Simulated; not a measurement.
# SiO₂: zone-centre modes as displacements

SiO₂ in the trigonal space group P3₂21; a = 4.920 Å and c = 5.416 Å. Drawn is one of the zone-centre modes. The arrows give direction and relative size of each atom's displacement. Modes computed with r²SCAN by linear response (a plane-wave cutoff of 500 eV and 6 × 6 × 4 k-points), at the computed lattice constants.

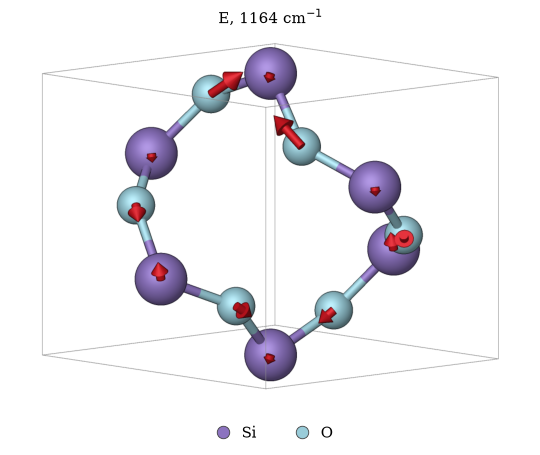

The E mode at 1164 cm⁻¹ is twofold, so the motion can also point elsewhere; in it O has 85 % of the kinetic energy.

Cost of the run (DFPT phonons, r2SCAN, SiO2, 9 atoms, k-mesh 6×6×4, cutoff 500 eV): 4.4 min of wall time on 4 threads of Intel Xeon at 2.70GHz, shared host.
